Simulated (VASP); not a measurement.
# Nb2Cu3O8: structure and properties in VASP

What structure and properties does LDA give Nb2Cu3O8, and how near are they to the measured ones? The steps: first try, full relaxation (LDA), second relaxation, density, ELF and potential (LDA), band structure (LDA), total and projected DOS (LDA), field gradients at the nuclei (LDA) and independent-particle dielectric function (LDA). The start is a computed cell from the Materials Project.

Program: VASP 6.6.1. Level of theory: LDA, no spin polarisation; plane waves and PAW (Nb_sv, Cu, O). Results are calculated unless marked as measured.

The experiments to compare with:

For Cu3Nb2O8, triclinic, Cu3NbTaO8 type (floating-zone single crystal, 300 K), “Cu3Nb2O8: a multiferroic with chiral coupling to the crystal structure” (2011, arxiv:1106.4699) gives, by single crystal X-ray diffraction: lattice constant a 5.1829 ± 0.0005 Å; lattice constant b 5.4857 ± 0.0007 Å; lattice constant c 6.0144 ± 0.0007 Å.

Report form: the programs' logs are mostly left out.

## 1. Set-up

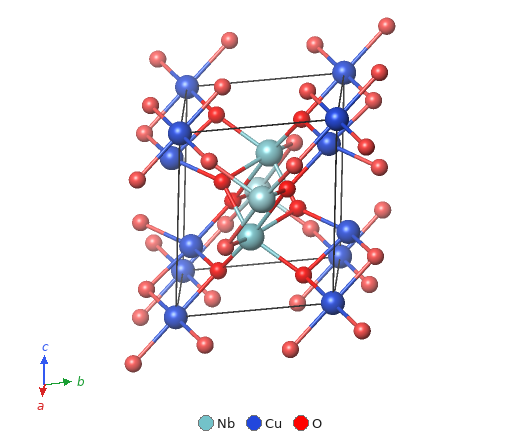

The starting structure, seen slightly off an axis (niobium teal, copper blue, oxygen red). Some periodic images of atoms are drawn too.

## 2. First try

This run is made with a changed input; what comes of it follows.

INCAR

```
SYSTEM = Nb2Cu3O8
PREC = Accurate
ENCUT = 520
EDIFF = 1E-06
NELM = 79
ISMEAR = 0
SIGMA = 0.05
LREAL = .FALSE.
ALGO = Normal
GGA = CA
NBANDS = 66
LASPH = .TRUE.
LORBIT = 11
LWAVE = .FALSE.
LCHARG = .FALSE.
KPAR = 8
IBRION = 1
NSW = 30
ISIF = 3
EDIFFG = -0.01
POTIM = 2
```

POSCAR

```
Nb2Cu3O8
1.0
    5.2589878548      0.0000000000      0.0000000000
    2.1890820587      5.0735704992      0.0000000000
    0.8872636750      1.5364418963      5.9555688521
Nb Cu O
2 3 8
Direct
    0.7817840000      0.4579770000      0.3460740000
    0.2182160000      0.5420230000      0.6539260000
    0.0000000000      0.0000000000      0.0000000000
    0.5363110000      0.9331160000      0.7535590000
    0.4636890000      0.0668840000      0.2464410000
    0.7612500000      0.7996060000      0.1071560000
    0.2387500000      0.2003940000      0.8928440000
    0.7372160000      0.2543130000      0.1670830000
    0.2627840000      0.7456870000      0.8329170000
    0.6310410000      0.2625690000      0.6241130000
    0.3689590000      0.7374310000      0.3758870000
    0.8300330000      0.6857730000      0.6011530000
    0.1699670000      0.3142270000      0.3988470000
```

KPOINTS

```
Automatic mesh
0
Gamma
5 5 4
0 0 0
```

PAW data sets: Nb_sv, Cu and O (LDA family, release 64).

The run is started by

```sh
mpirun -np 8 vasp_std
```

Elapsed: 4.2 min, on 8 MPI ranks of Intel Xeon Platinum 8259CL at 2.50GHz (Skylake/Cascade Lake), shared host; peak memory 4.5 GiB.

The run was stopped at its time limit, by a STOPCAR file.

By then 1 ionic step had been finished.

The fault in the input: ionic step far too long (POTIM = 2.0 and IBRION = 1). Lower POTIM, or use IBRION = 2.

## 3. Full relaxation (LDA)

Properties are meant for the cell that this level of theory prefers, so cell and atoms are relaxed first (ISIF = 3) until forces and stress are small; EDIFFG sets the threshold.

INCAR: that of step 2 with these lines changed.

```diff
@@ -4,3 +4,3 @@
 EDIFF = 1E-06
-NELM = 79
+NELM = 100
 ISMEAR = 0
@@ -16,6 +16,5 @@
 KPAR = 8
-IBRION = 1
-NSW = 30
+IBRION = 2
+NSW = 60
 ISIF = 3
 EDIFFG = -0.01
-POTIM = 2
```

POSCAR is that of step 2.

KPOINTS is that of step 2.

The run is started by

```sh
mpirun -np 8 vasp_std
```

Run time: 34 min. Hardware: 8 MPI ranks; peak memory 4.5 GiB.

This run has no spin polarisation, although Cu can carry a moment. Its electron count is odd, so without a moment it is a metal by construction. The k-mesh is coarse for a metal. After so large a change of volume the plane waves of the start cell no longer fit, so the final stress carries a basis-set error. Oxides and halides of Cu are often magnetic insulators, and a metal at this level, without U or exact exchange, may be an artefact. The run keeps the 2 symmetry operations of its start, so it cannot find a distortion of lower symmetry.

The steps of the relaxation (22 of 37):

```
step  energy less that of the first step (eV)  largest force (eV/Å)  pressure (GPa)  volume (Å³)
   1                                   0.0000                0.5512          -14.05       158.91
   3                                  -0.5259                0.7588           -0.77       148.64
   4                                  -0.5262                0.7785           -0.43       148.42
   6                                  -0.5942                0.3450           -0.14       146.63
   8                                  -0.6353                0.3921           -0.44       145.35
  10                                  -0.6721                0.2693            0.51       143.44
  11                                  -0.6897                0.2319           -0.68       143.44
  13                                  -0.7007                0.0896            0.29       142.38
  15                                  -0.7038                0.0531           -0.05       142.53
  16                                  -0.7042                0.1175           -0.15       142.54
  18                                  -0.7054                0.0859            0.17       142.33
  20                                  -0.7063                0.0634           -0.04       142.45
  22                                  -0.7074                0.0551           -0.05       142.51
  23                                  -0.7078                0.0415            0.00       142.47
  25                                  -0.7082                0.0267            0.01       142.45
  27                                  -0.7085                0.0187           -0.10       142.49
  28                                  -0.7085                0.0185           -0.10       142.50
  30                                  -0.7086                0.0212            0.04       142.39
  32                                  -0.7087                0.0163           -0.02       142.38
  34                                  -0.7087                0.0186           -0.02       142.37
  35                                  -0.7088                0.0166            0.02       142.34
  37                                  -0.7088                0.0071           -0.02       142.34
```

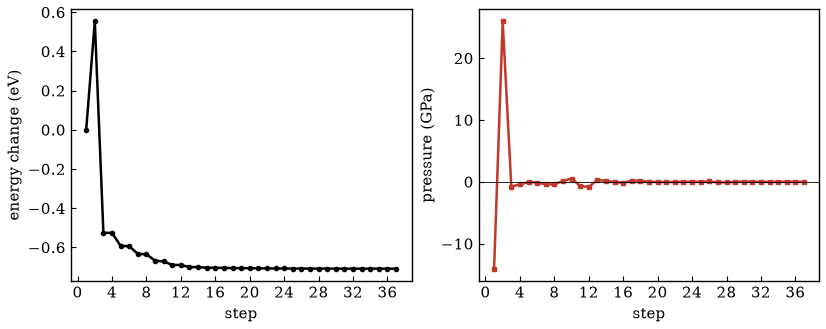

Energy and pressure along the relaxation.

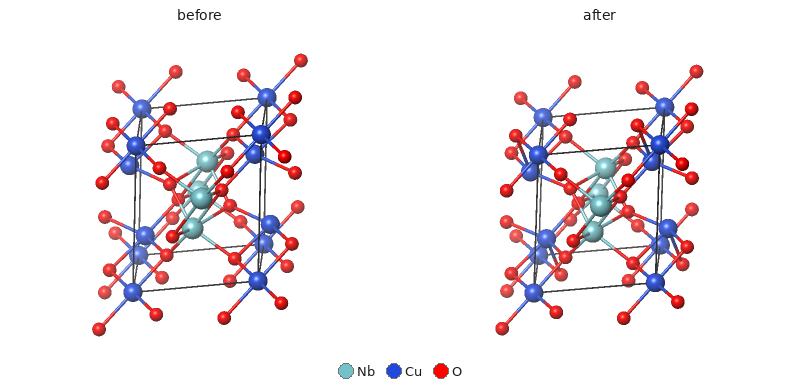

Before and after, at one scale.

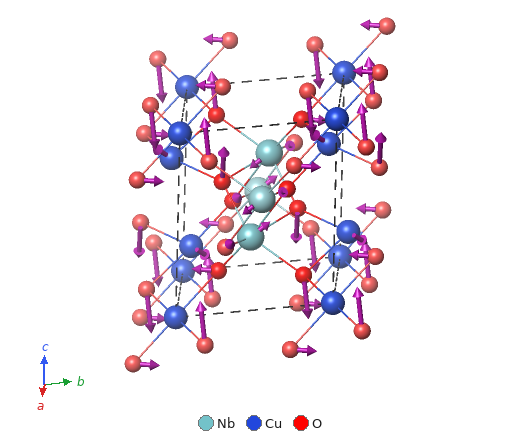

Displacements in the relaxation, exaggerated, measured against the changing cell; the longest in the cell stands for 0.10 Å. Some periodic images of atoms are drawn too.

```
     cell as run  before  after   change
           a (Å)   5.259  5.170   -1.7 %
           b (Å)   5.526  5.385   -2.5 %
           c (Å)   6.214  5.845   -5.9 %
           α (°)   73.53  73.27   -0.4 %
           β (°)   81.79  82.54   +0.9 %
           γ (°)   66.66  65.99   -1.0 %
volume (Å³/atom)   12.22  10.95  -10.4 %
```

The atoms that moved most (Å, as changes of fractional coordinates times the final cell):

```
atom      dx      dy      dz  length
 O11  -0.048  -0.025  -0.085   0.101
 O10   0.048   0.025   0.085   0.101
  O6   0.005  -0.011  -0.092   0.093
  O7  -0.005   0.011   0.092   0.093
 Cu4   0.038  -0.023   0.037   0.058
 Cu5  -0.038   0.023  -0.037   0.058
  O8  -0.003  -0.046   0.013   0.048
  O9   0.003   0.046  -0.013   0.048
```

Final coordinates:

```xyz
13
Lattice="5.1697 0.0200 -0.0561 2.1717 4.9275 -0.0162 0.8142 1.4987 5.5906" Properties=species:S:1:pos:R:3 pbc="T T T"
Nb    5.3166    2.8211    1.8982
Nb    2.8390    3.6251    3.6200
Cu    0.0000    0.0000    0.0000
Cu    5.4505    5.7148    4.2049
Cu    2.7051    0.7314    1.3133
O     5.7642    4.1053    0.4516
O     2.3914    2.3408    5.0667
O     4.4964    1.4720    0.9012
O     3.6592    4.9742    4.6171
O     4.3882    2.2672    3.5348
O     3.7675    4.1789    1.9835
O     6.2431    4.2808    3.2899
O     1.9126    2.1654    2.2283
```

This step gave:

| Item | Value |
| --- | --- |
| electrons | 107 |
| bands | 66 |
| irreducible k-points | 51 |
| symmetry operations | 2 |
| free energy (TOTEN) | -104.1100 eV |
| energy at zero smearing | -104.1051 eV |
| Fermi energy | 5.418 eV |
| pressure | -0.02302 GPa |
| metallic | yes |
| SCF cycles over all ionic steps | 368 |

It ends with a largest force of 0.007 eV/Å and a pressure of -0.02 GPa.

## 4. Second relaxation

The basis stayed that of the start cell while the cell moved. A rerun from the cell reached resets it; the error of the finite cutoff stays.

INCAR is that of step 3.

POSCAR

```
Nb2Cu3O8
1.0
    5.1697097162      0.0199800688     -0.0561104239
    2.1717378808      4.9275240061     -0.0161874617
    0.8142109711      1.4986574467      5.5905710105
Nb Cu O
2 3 8
Direct
    0.7788700959      0.4633087257      0.3486995429
    0.2211299041      0.5366912743      0.6513004571
    0.0000000000      0.0000000000      0.0000000000
    0.5454367150      0.9263163861      0.7603035232
    0.4545632850      0.0736836139      0.2396964768
    0.7636097295      0.8024417003      0.0907612954
    0.2363902705      0.1975582997      0.9092387046
    0.7404988084      0.2442264772      0.1693401742
    0.2595011916      0.7557735228      0.8306598258
    0.6376127278      0.2630545038      0.6394391332
    0.3623872722      0.7369454962      0.3605608668
    0.8262860872      0.6832949639      0.5987529352
    0.1737139128      0.3167050361      0.4012470648
```

KPOINTS is that of step 3.

The run is started by

```sh
mpirun -np 8 vasp_std
```

It took 1.9 min on 8 MPI ranks; peak memory 4.1 GiB; 14 min of CPU time.

Little changed from the start: no atom moved by 0.005 Å and no cell edge by 0.1 %.

Numbers from this step:

- free energy (TOTEN): -104.0847 eV
- energy at zero smearing: -104.0798 eV
- Fermi energy: 5.419 eV
- pressure: 0.05229 GPa
- SCF cycles over all ionic steps: 22

It ends with a largest force of 0.007 eV/Å and a pressure of 0.05 GPa. The volume moved by under 0.01 %: the run met its threshold at the first step.

## 5. Density, ELF and potential (LDA)

A single point on the relaxed cell gives a clean self-consistent state, with density, ELF and potential written out.

INCAR: that of step 4 with these lines changed.

```diff
@@ -14,7 +14,5 @@
 LWAVE = .FALSE.
-LCHARG = .FALSE.
-KPAR = 8
-IBRION = 2
-NSW = 60
-ISIF = 3
-EDIFFG = -0.01
+LCHARG = .TRUE.
+ISIF = 2
+LELF = .TRUE.
+LVHAR = .TRUE.
```

POSCAR is that of step 4.

KPOINTS is that of step 4.

The run is started by

```sh
mpirun -np 8 vasp_std
```

Elapsed: 2.1 min, on 8 MPI ranks; peak memory 1.8 GiB.

Numbers from this step:

```
SCF cycles : 21
bands      : 72
pressure   : 0.05424 GPa
```

Valence electrons inside each PAW sphere by angular momentum. Sphere charges, by row:

```
atom  s (e)  p (e)  d (e)  tot (e)
 Nb1  2.219  6.138  2.193    10.55
 Nb2  2.219  6.138  2.193    10.55
 Cu3  0.415  0.489   9.11    10.01
 Cu4  0.356  0.417  9.163    9.936
 Cu5  0.356  0.417  9.163    9.936
  O6  1.563  3.441      0    5.003
  O7  1.563  3.441      0    5.003
  O8  1.563  3.451      0    5.014
  O9  1.563  3.451      0    5.014
 O10  1.562  3.466      0    5.027
 O11  1.562  3.466      0    5.027
 O12  1.559   3.47      0    5.029
 O13  1.559   3.47      0    5.029
```

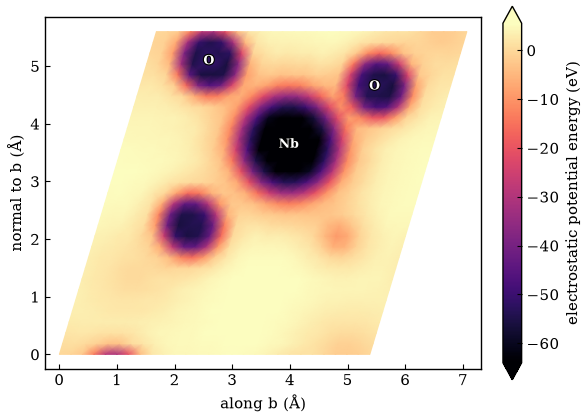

Electrostatic potential energy in the bc plane at fractional x = 0.221, with atoms of Nb and O within 0.2 Å of it. With pseudopotentials it is smooth inside the atoms' cores, unlike the true potential.

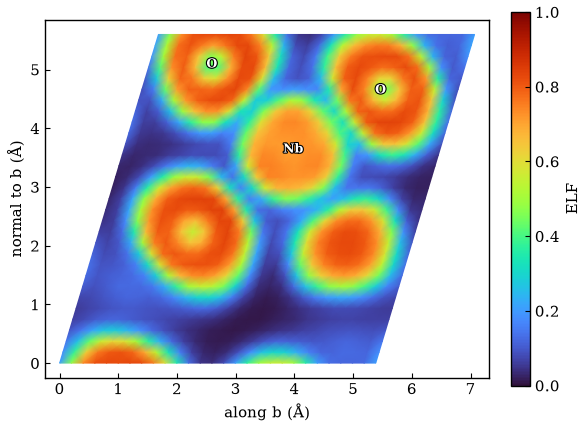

ELF in the bc plane at fractional x = 0.221, with atoms of Nb and O within 0.2 Å of it. It is the smooth field of the valence electrons, not physical close to the nuclei.

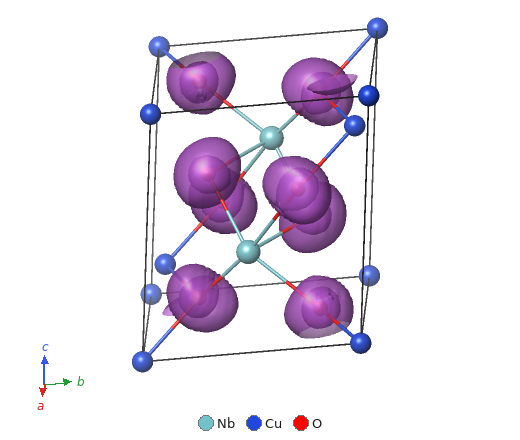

Surface of ELF = 0.78. Bonds to atoms that aren't drawn are left out.

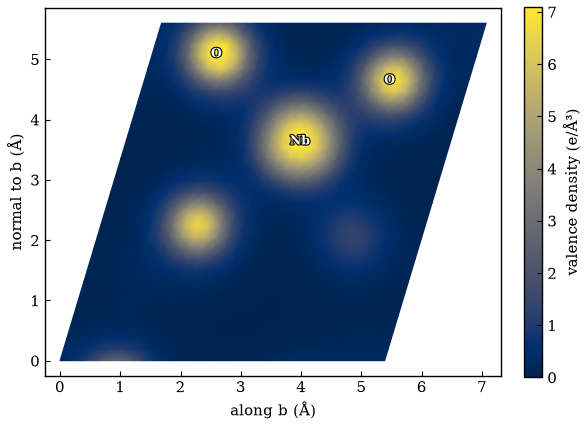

Valence density in the bc plane at fractional x = 0.221, with atoms of Nb and O within 0.2 Å of it. It is the smooth field of the valence electrons, not physical close to the nuclei.

In this run the pressure is 0.05 GPa, small enough to go on.

## 6. Band structure (LDA)

The mesh alone shows little of the dispersion and can miss band extrema, so KPOINTS_OPT adds a path through the symmetry points after the self-consistent cycle.

INCAR

```
SYSTEM = Nb2Cu3O8
PREC = Accurate
ENCUT = 520
EDIFF = 1E-06
NELM = 100
ISMEAR = 0
SIGMA = 0.05
LREAL = .FALSE.
ALGO = Normal
GGA = CA
NBANDS = 83
LASPH = .TRUE.
LORBIT = 11
LWAVE = .FALSE.
LCHARG = .FALSE.
KPAR = 8
```

POSCAR is that of step 5.

KPOINTS is that of step 5.

KPOINTS_OPT

```
Line mode
12
Line-mode
Reciprocal
  0.00000000   0.00000000   0.50000000 X
  0.00000000   0.00000000   0.00000000 GAMMA

  0.00000000   0.00000000   0.00000000 GAMMA
  0.50000000   0.00000000   0.00000000 Y

  0.50000000   0.00000000   0.50000000 L
  0.00000000   0.00000000   0.00000000 GAMMA

  0.00000000   0.00000000   0.00000000 GAMMA
  0.00000000   0.50000000   0.00000000 Z

  0.00000000   0.50000000   0.50000000 N
  0.00000000   0.00000000   0.00000000 GAMMA

  0.00000000   0.00000000   0.00000000 GAMMA
  0.50000000   0.50000000   0.00000000 M

  0.50000000   0.50000000   0.50000000 R
  0.00000000   0.00000000   0.00000000 GAMMA
```

The run is started by

```sh
mpirun -np 8 vasp_std
```

Run time: 3.8 min. Hardware: 8 MPI ranks; peak memory 6.8 GiB; 31 min of CPU time.

Spin-orbit coupling is off here; it would split degenerate levels.

Numbers from this step:

```
bands    : 83
pressure : 0.05038 GPa
```

Electronic bands along the path, in eV, zero at the Fermi level; # counts the bands kept:

```
    point    #35    #36    #37    #38   #39   #40   #41   #42
        X  -0.81  -0.52  -0.28  -0.06  0.31  2.68  2.69  2.82
        Γ  -0.65  -0.38  -0.14  -0.05  0.10  2.51  2.76  2.98
        Y  -0.71  -0.54  -0.22   0.27  0.42  2.37  2.56  2.93
jump to L  -0.76  -0.62  -0.34  -0.18  0.42  2.29  2.32  2.95
        Γ  -0.65  -0.38  -0.14  -0.05  0.10  2.51  2.76  2.98
        Z  -0.82  -0.52  -0.48  -0.32  0.14  2.69  2.84  2.88
jump to N  -0.78  -0.66  -0.58  -0.11  0.15  2.64  2.74  2.91
        Γ  -0.65  -0.38  -0.14  -0.05  0.10  2.51  2.76  2.98
        M  -0.98  -0.55  -0.21  -0.07  0.53  2.44  2.49  2.53
jump to R  -0.78  -0.55  -0.12   0.18  0.38  2.56  2.73  2.81
        Γ  -0.65  -0.38  -0.14  -0.05  0.10  2.51  2.76  2.98
```

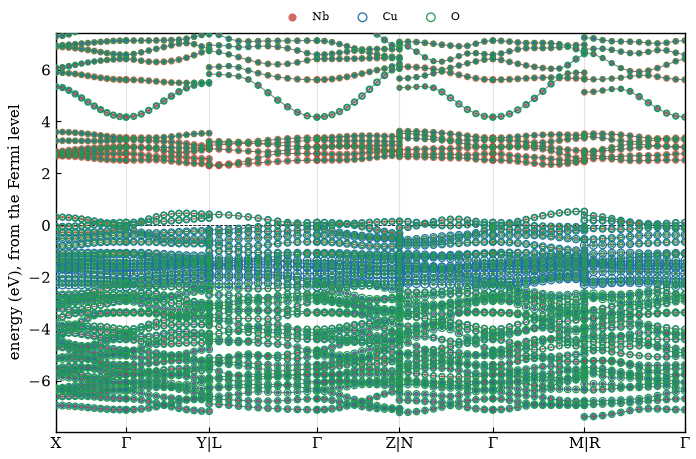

Electronic bands along the path; dots are coloured as in the legend, and their area grows with the weight.

There is no gap at this level.

## 7. Total and projected DOS (LDA)

A density of states needs more k-points than a total energy; ISMEAR = -5 takes tetrahedra, and LORBIT projects the states on the PAW spheres. The mesh is finer than in the run before.

INCAR: that of step 6 with these lines changed.

```diff
@@ -5,3 +5,3 @@
 NELM = 100
-ISMEAR = 0
+ISMEAR = -5
 SIGMA = 0.05
@@ -16 +16,2 @@
 KPAR = 8
+NEDOS = 2001
```

POSCAR is that of step 6.

KPOINTS

```
Automatic mesh
0
Gamma
7 7 6
0 0 0
```

The run is started by

```sh
mpirun -np 8 vasp_std
```

Elapsed: 5.9 min, on 8 MPI ranks; peak memory 9.4 GiB.

The DOS at the Fermi level is high for the number of transition-metal atoms. It is one value on this mesh and may be a narrow spike; if it stands, a magnetic instability is possible, which a run without spin can't show. With tetrahedra the forces and stress of a metal are not exact derivatives of the energy.

This step gave:

```
SCF cycles             : 23
irreducible k-points   : 148
free energy (TOTEN)    : -104.0793 eV
Fermi energy           : 5.420 eV
pressure               : 0.05309 GPa
DOS at the Fermi level : 10.06 states/eV/cell
```

The density of states has structure finer than the step of the table below, so its rows give means over 1 eV, whole bins alone (the curve runs from -12.0 to 4.14 eV). Peaks (eV: height): total -3.5: 14.0, -2.1: 15.5, -1.6: 25.9, 3.0: 14.0; Cu d -2.1: 11.9, -1.6: 19.5, -0.8: 6.34, -0.6: 7.40; O p -3.8: 6.20, -3.5: 7.10, -2.9: 7.28, -2.7: 6.42; Nb d 2.6: 5.96, 3.0: 8.31, 3.3: 6.70, 3.5: 6.32; Cu p -6.3: 0.317, -6.1: 0.351, -5.8: 0.326, -5.3: 0.290.

States under -12.0 eV and over 4.1 eV are left out. The density of states by energy, zero at the Fermi level; means over each step; values in states/eV/cell:

```
energy (eV)   total    Cu d     O p     Nb d    Cu p    Cu s     O s
         -8       0       0       0        0       0       0       0
         -7    5.57   0.470    2.47    0.669  0.0793   0.382  0.0279
         -6    10.9    1.57    4.87     1.16   0.277   0.151  0.0454
         -5    9.35    1.72    4.31    0.686   0.211   0.108  0.0510
         -4    10.5    2.12    5.08    0.403   0.210  0.0763  0.0601
         -3    11.3    2.36    5.90    0.313   0.188  0.0502  0.0391
         -2    12.9    9.57    1.84    0.304  0.0544  0.0828  0.0267
         -1    11.1    7.40    2.25    0.288  0.0658  0.0700  0.0491
          0    6.50    3.52    1.84    0.366  0.0216  0.0221   0.105
          1  0.0556  0.0211  0.0159  0.00135  8.6e-5  1.1e-4  3.1e-4
          2    1.52  0.0331   0.184    0.953  0.0177  0.0416  0.0109
          3    9.76   0.303    1.81     5.80   0.118   0.102  0.0453
```

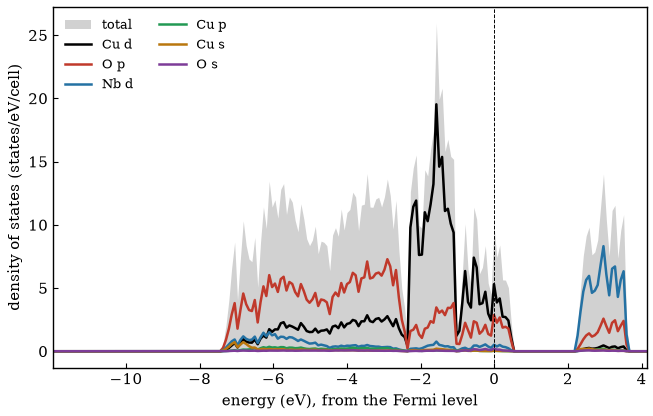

Density of states against energy.

The finer mesh and the other smearing move the Fermi level by +0.00 eV from the 5×5×4 run, a small shift, which tests the Fermi level alone. Of the states within 0.3 eV of the Fermi level, the largest shares in the PAW spheres are Cu d 53 %, O p 29 % and Nb d 6 %. The rest lies in smaller channels or between the spheres.

## 8. Field gradients at the nuclei (LDA)

Field gradients probe how far the charge around each nucleus departs from cubic symmetry; LASPH keeps the non-spherical terms inside the spheres.

INCAR

```
SYSTEM = Nb2Cu3O8
PREC = Accurate
ENCUT = 520
EDIFF = 1E-07
NELM = 100
ISMEAR = 0
SIGMA = 0.05
LREAL = .FALSE.
ALGO = Normal
GGA = CA
NBANDS = 66
LASPH = .TRUE.
LORBIT = 11
LWAVE = .FALSE.
LCHARG = .FALSE.
KPAR = 8
LEFG = .TRUE.
```

POSCAR is that of step 7.

KPOINTS

```
Automatic mesh
0
Gamma
5 5 4
0 0 0
```

The run is started by

```sh
mpirun -np 8 vasp_std
```

Wall time 1.9 min (8 MPI ranks); peak memory 4.1 GiB; 15 min of CPU time.

This step gave:

```yaml
bands: 66
irreducible_k_points: 51
free_energy_toten: -104.0847 eV
fermi_energy: 5.419 eV
pressure: 0.05683 GPa
```

Electric field gradients, by row:

```
atom  Vxx (V/Å²)  Vyy (V/Å²)  Vzz (V/Å²)  asymmetry
 Nb1      -51.72      -11.24       62.96      0.643
 Nb2      -51.72      -11.24       62.96      0.643
 Cu3       54.22       31.07      -85.29      0.271
 Cu4       71.72       13.97      -85.69      0.674
 Cu5       71.72       13.97      -85.69      0.674
  O6      -45.46      -3.248       48.71      0.867
  O7      -45.46      -3.248       48.71      0.867
  O8      -44.95      -17.33       62.28      0.444
  O9      -44.95      -17.33       62.28      0.444
 O10       40.59       2.942      -43.53      0.865
 O11       40.59       2.942      -43.53      0.865
 O12      -40.07      -19.62       59.69      0.343
 O13      -40.07      -19.62       59.69      0.343
```

The largest gradient, -85.69 V/Å², sits on Cu4 and like sites; times the quadrupole moment of a nucleus that has one, it gives the coupling that NMR and NQR see.

[end of part 1 of 2]

[Lines on the potential files, build, host, timing and source positions are cut from VASP's logs without a mark.]

[Logs are printed without paths, hosts, clocks, repeated set-up lines and the standing remarks that a program may print on its own settings, such as how far it seeks lower states.]

[Hosts, paths, dates, database ids (printed as entryN), source tags and the programs' standing remarks are cut or masked in the printed files.]

[A measured line is paired with the nearest computed mode of its activity, which favours agreement.]

[In band tables of VASP the shares of atoms and orbitals are scaled to a sum of 1 inside the atoms' spheres.]
